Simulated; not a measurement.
## Single-point calculation, with input and output: KMgH₃

System: KMgH₃ (P4/mmm, 5 atoms in the cell).
Method: DFT r2SCAN, scalar-relativistic, plane waves, PAW, no spin polarisation.

The structure derives from an entry of the Crystallography Open Database. It belongs to a series of runs on one base structure; here: ratio of the length along z to the lengths across it x 0.65, volume and fractional coordinates fixed. Figures and captions count atoms from 1; the log counts them from 0 in places.

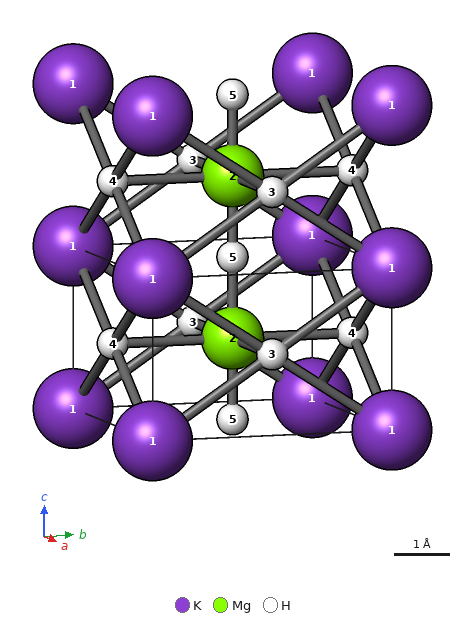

**Figure 1.** The structure as given in the input (ball-and-stick view of the cell of the calculation, repeated 1 × 1 × 2, seen slightly off an axis; atoms are numbered from 1 in the order of the input). An atom can appear more than once, as a periodic image.

Results in brief

```tsv
quantity	value
outcome	converged
space group (tolerance 0.01 Å)	P4/mmm (123)
electrons treated	22
free energy	−3516.8665 eV
Fermi energy	4.975 eV
gap on the k-point mesh	3.48 eV
pressure	6.26 GPa
largest force (length of the vector)	under 0.001 eV/Å
hardware	1 thread of Arm Neoverse V1, 24 GiB of memory available, shared host
wall time	9.3 s
peak memory	0.46 GiB
```

Input
```yaml
crystal:
  lattice:
    - [4.6465230849, 0.0, 0.0]
    - [0.0, 4.6465230849, 0.0]
    - [0.0, 0.0, 3.0202400052]
  atoms:
    - { symbol: K, position: [0.0, 0.0, 0.0] }
    - { symbol: Mg, position: [0.5, 0.5, 0.5] }
    - { symbol: H, position: [0.0, 0.5, 0.5] }
    - { symbol: H, position: [0.5, 0.0, 0.5] }
    - { symbol: H, position: [0.5, 0.5, 0.0] }
basis:
  ecutwfc: 500
kpoints:
  mp_grid: { grid: [6, 6, 6] }
hamiltonian:
  xc: r2scan
scf:
  occupations: { method: gaussian, width: 0.05 }
output:
  forces: true
  stress: true
  eigenvalues: true
  write_density: true
  write_potential: true
  elf: true
  volumetric_format: npy
```

Launched with:
```bash
dft run input.yaml --threads 1 --pin off --max-ram 2560MiB --backend cpu --events-out ev --progress --plain --runs-dir out
```

What the program printed
```
Engine: dft, aarch64-unknown-linux-gnu
Pseudopotentials: kind: paw
Pseudopotential: K, paw, valence charge 9, recommended cutoff 500 eV (meta_gga), K.paw
Pseudopotential: Mg, paw, valence charge 10, recommended cutoff 500 eV (meta_gga), Mg.paw
Pseudopotential: H, paw, valence charge 1, recommended cutoff 500 eV (meta_gga), H.paw
Functional definition: r2SCAN
  parameter k0 = 0.174
  parameter k1 = 0.065
  parameter a1 = 4.9479
  exchange = r2scan_x(k0 = k0, k1 = k1, a1 = a1)
  correlation = r2scan_c
Crystal: 5 atoms, lattice volume = 65.208 Å³
Basis set: ecut = 500 eV, 1647 PW (Γ), exchange–correlation on 144×144×96 points (64 copies of the dense FFT grid, shifted against one another)
Bands: 16, of which v1, the nominal top of the filled ones, is band 11 counted from 1 (10 counted from 0)
Symmetry: 16 space group operations
Space group: P4/mmm (ITA 123), of the structure as read, at distance tolerance 4.0e-5 Å
k-points: 40 of 216
Non-local potential: K, projectors of the file, l = 0: 3, l = 1: 2, l = 2: 2
Non-local potential: Mg, projectors of the file, l = 0: 3, l = 1: 2, l = 2: 1
Non-local potential: H, projectors of the file, l = 0: 2, l = 1: 1
PAW form: soft (Blöchl's): semilocal exchange-correlation on the pseudo side does not see the compensation charge
PAW frozen core: K, regenerated for the run's functional (the file was generated under x = pbe(κ = 0.804, μ = 0.2195149727645171), c = pbe(β = 0.06672455060314922))
PAW frozen core: Mg, regenerated for the run's functional (the file was generated under x = pbe(κ = 0.804, μ = 0.2195149727645171), c = pbe(β = 0.06672455060314922))
PAW one-centre angular grid: K, 302 points (default); XC on 160 Gauss nodes
PAW one-centre angular grid: Mg, 302 points (default); XC on 224 Gauss nodes
PAW one-centre angular grid: H, 302 points (default); XC on 160 Gauss nodes
Initial density: superposition of atomic densities (neutral atoms: chi_scale 0, normalization atom), corrected by the library's trained network
Initial wavefunctions: pseudopotential atomic-orbital guess
Functional: x = r2scan, c = r2scan; τ floored in thin density (d = 2e-4 eV/Å³)
SCF iter   1: F=—  HF=-3516.872190 eV  |F-HF|=—  |Δ(HF+E_count)|=         —  Δρ=5.34e-3  dr2=8.08e-3  dr2_τ=1.11e-2  ethr=1.77e-3  ⟨swp⟩=6.1  Hψ=3794  notcnv=0
preconditioner: auto → none  [insulator: Δε(μ)=3.397 eV  Ē_g=14.533 eV  σ=0.050 eV  W_gap=1.00  n_scr=10 (ndim 8)  ℏωp=15.9 eV  f_vac=0.000  D(μ)=0.00/eV (n_scr^D=0)  ε∞_Penn≈2.2]
SCF iter   2: F=—  HF=-3516.866352 eV  |F-HF|=—  |Δ(HF+E_count)|=   5.84e-3  Δρ=2.18e-3  dr2=2.11e-3  dr2_τ=7.87e-5  ethr=3.67e-5  ⟨swp⟩=2.2  Hψ=1570  notcnv=0  defer=40
SCF iter   3: F=—  HF=-3516.866424 eV  |F-HF|=—  |Δ(HF+E_count)|=   7.15e-5  Δρ=3.74e-4  dr2=3.75e-5  dr2_τ=6.74e-6  ethr=9.58e-6  ⟨swp⟩=2.0  Hψ=814  notcnv=0  defer=40
SCF iter   4: F=—  HF=-3516.866450 eV  |F-HF|=—  |Δ(HF+E_count)|=   2.64e-5  Δρ=1.28e-4  dr2=3.99e-6  dr2_τ=4.60e-7  ethr=1.70e-7  ⟨swp⟩=2.0  Hψ=1039  notcnv=0  defer=40
SCF iter   5: F=—  HF=-3516.866455 eV  |F-HF|=—  |Δ(HF+E_count)|=   4.98e-6  Δρ=1.84e-5  dr2=1.20e-7  dr2_τ=9.30e-9  ethr=1.81e-8  ⟨swp⟩=2.0  Hψ=1013  notcnv=0  defer=40
SCF iter   6: F=-3516.866455 eV  HF=-3516.866455 eV  |F-HF|=4.09e-9  |Δ(HF+E_count)|=   1.42e-7  Δρ=2.90e-6  dr2=3.18e-9  dr2_τ=3.43e-10  ethr=4.55e-10  ⟨swp⟩=13.2  Hψ=4894  notcnv=0
SCF 1 converged in 6 iterations: F = -3516.866455 eV  dr2 = 3.18e-9
  greatest PAW one-centre occupation: 1.000 electrons in one spin orbital (limit 2), on the Mg atom at site 1 (counted from 0), in its partial waves of l = 0
SCF converged after 6 iterations
Free energy (F): -3516.866455 eV
Harris-Foulkes:  -3516.866455 eV  (|F-HF|=4.09e-9)
Internal energy: -3516.866455 eV  (E = F + TS)
E sigma→0 (E₀):  -3516.866455 eV
Fermi energy:    4.974872 eV
--- Per-component energies (eV) ---
  E_band       = -497.665793
  E_kinetic    = 373.824404
  E_local      = -2320.152172  (includes V_loc(G=0)·N_el)
  E_nonlocal   = 112.957823
  E_hartree    = 827.482177
  E_xc         = -190.115482
  E_vxc        = -265.501195  (∫ρ·V_xc dr)
  E_paw        = -1084.955920  (= ΣΔE_a)
  E_vpaw       = -68.831224  (= ΣTr[D̂ρ^β])
  E_aug_tail   = -0.001402  (compensation charges beyond the density's cutoff)
  E_vtau       = 15.073420  (kinetic-family band-sum trace: ∫τ·v_τ [+ j·A + Jᵃ·Aᵃ] dr)
  E_ewald      = -1235.683490
  E_core_change = -0.222393  (= ΣΔE_core)
  E_smearing   = -0.000000  (= −TS)
  E_closure    = -0.000000  (closes the sum)
  Σ components = -3516.866455   (vs F -3516.866455, Δ=0.00e0)
--- Forces (eV/Å), atoms counted from 1 ---
  atom   1  K     -0.00000000    -0.00000000     0.00000000
  atom   2  Mg     0.00000000     0.00000000     0.00000000
  atom   3  H      0.00000000     0.00000000     0.00000000
  atom   4  H      0.00000000    -0.00000000     0.00000000
  atom   5  H      0.00000000     0.00000000     0.00000000
  max |Σ_I F_I| component: 6.01e-29 eV/Å
--- Stress (GPa, compression-positive) ---
       -5.404787       0.000000       0.000000
        0.000000      -5.404787       0.000000
        0.000000       0.000000      29.591835
  P = ⅓ Tr σ = 6.2608 GPa (62.608 kbar)
--- Band table (eV; the first three rows and the last of 40) ---
  k-point 0: bands = ["-74.0799", "-39.2048", "-39.2048", "-39.1259", "-27.7390", "-10.4143", "-10.4143", "-9.7968", "-3.1256", "1.5893", "2.0576", "7.1992", "7.1992", "9.6010", "10.4448", "14.0606"]
  k-point 1: bands = ["-74.0790", "-39.2040", "-39.2040", "-39.1411", "-27.6849", "-10.3590", "-10.3590", "-10.2037", "-2.6962", "1.9080", "2.1143", "7.4466", "7.4466", "10.4775", "10.7946", "12.4877"]
  k-point 2: bands = ["-74.0772", "-39.2022", "-39.2022", "-39.1715", "-27.5739", "-10.9453", "-10.2455", "-10.2455", "-1.5570", "1.7956", "2.7011", "7.9182", "7.9182", "9.9309", "10.8982", "11.3376"]
  k-point 39: bands = ["-74.0763", "-39.2016", "-39.2016", "-39.1866", "-27.5139", "-11.2514", "-10.2239", "-10.2239", "-0.2972", "1.7520", "1.7520", "6.8119", "8.8802", "8.8802", "10.9191", "12.2912"]
```

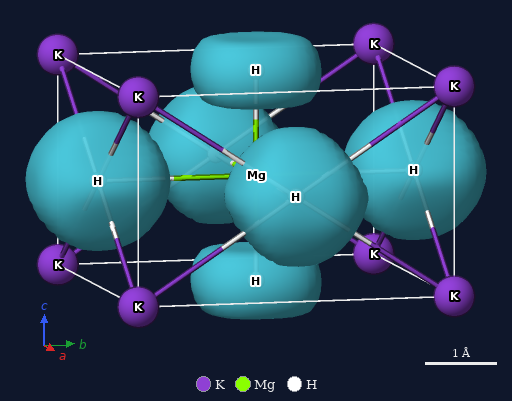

**Figure 2.** Isosurface of the ELF at 0.8 (cyan), seen slightly off an axis. Core shells and regions of very low density are left out. Sticks mark near contacts. The outline is the cell set on symmetry axes. Along the contacts the grid gives the following. Mg–H (1.51 Å): the ELF climbs to about 1 towards the hydrogen, as it does in any bond to H. K–H (2.77 Å): the ELF climbs to about 1 towards the hydrogen. The fields are those of the smooth PAW valence density.

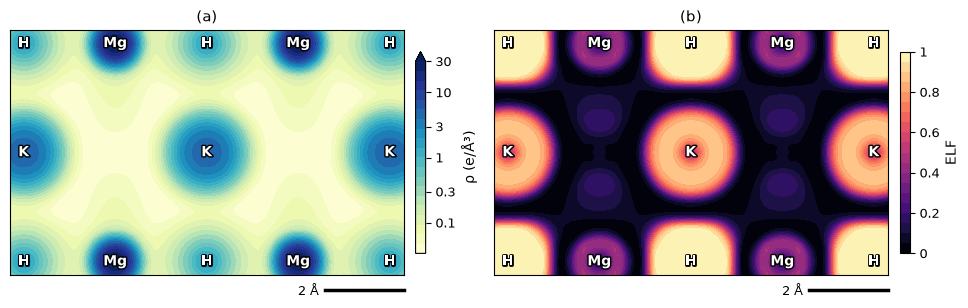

**Figure 3.** (a) valence charge density (pseudo); (b) ELF on the (101̄) plane of the conventional cell. K–H (2.77 Å): ρ is about 0.08 e/Å³ halfway, with its minimum of 0.07 e/Å³ about 1.5 Å from K; the ELF climbs to about 1 towards the hydrogen. Away from the nuclei the density in this plane falls to 0.03 e/Å³ at its lowest. The strong features right at K lie inside the PAW spheres (semicore, d or f shells) and say nothing about bonding.

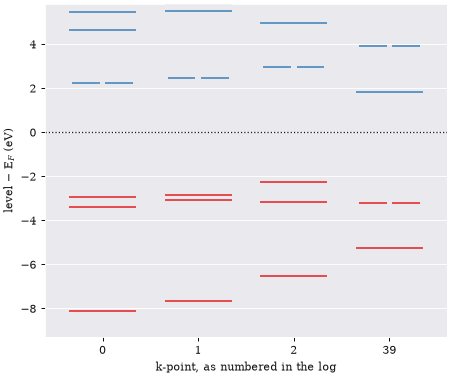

**Figure 4.** Kohn–Sham levels near the Fermi level (dotted) at the few k-points that the log prints; levels within 0.02 eV of each other stand side by side. Among these points the highest filled and lowest empty levels are 4.11 eV apart; the gap on the full mesh, 3.48 eV, has an edge at a point that isn't printed.
